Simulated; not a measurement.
# The band structure of Ag

A slab with the composition Ag, 18.1 Å thick; a = 2.889 Å and b = 4.085 Å in the plane at 135.0°. The plot shows bands computed with PBEsol and spin–orbit coupling (a plane-wave cutoff of 420 eV and 18 × 18 × 1 k-points). Zero is the Fermi level.

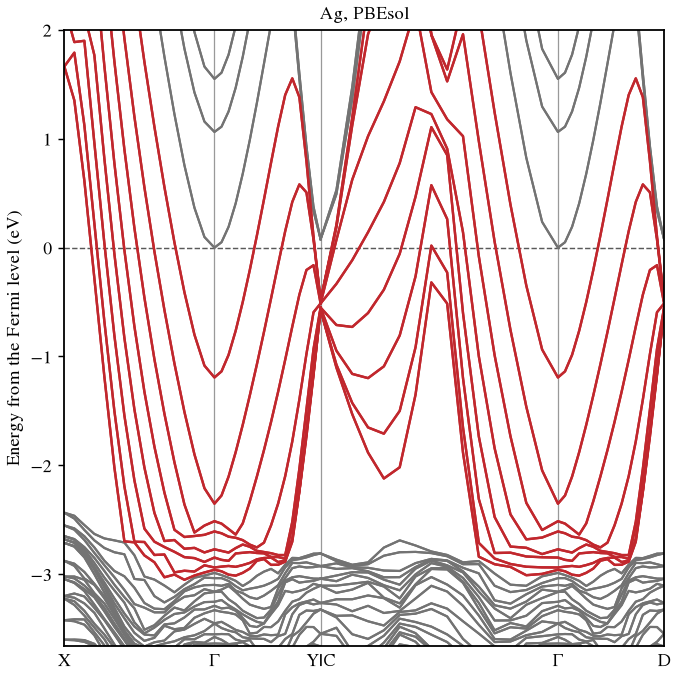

Eight bands cross the Fermi level on these lines, each for both spins, so there is no gap. The lowest of them runs from −3.05 eV between Γ and X (about 20 % of the way from Γ) to 1.66 eV at X. Another, higher up, runs from −2.98 eV between Γ and X (about 27 % of the way from Γ) to 1.79 eV between X and Γ (about 7 % of the way from X).

Measured cost: 6.9 min on 8 threads of Arm Neoverse V2, shared host (SCF and bands, PBEsol, spin-orbit, Ag, 10 atoms, k-mesh 18×18×1, cutoff 420 eV).
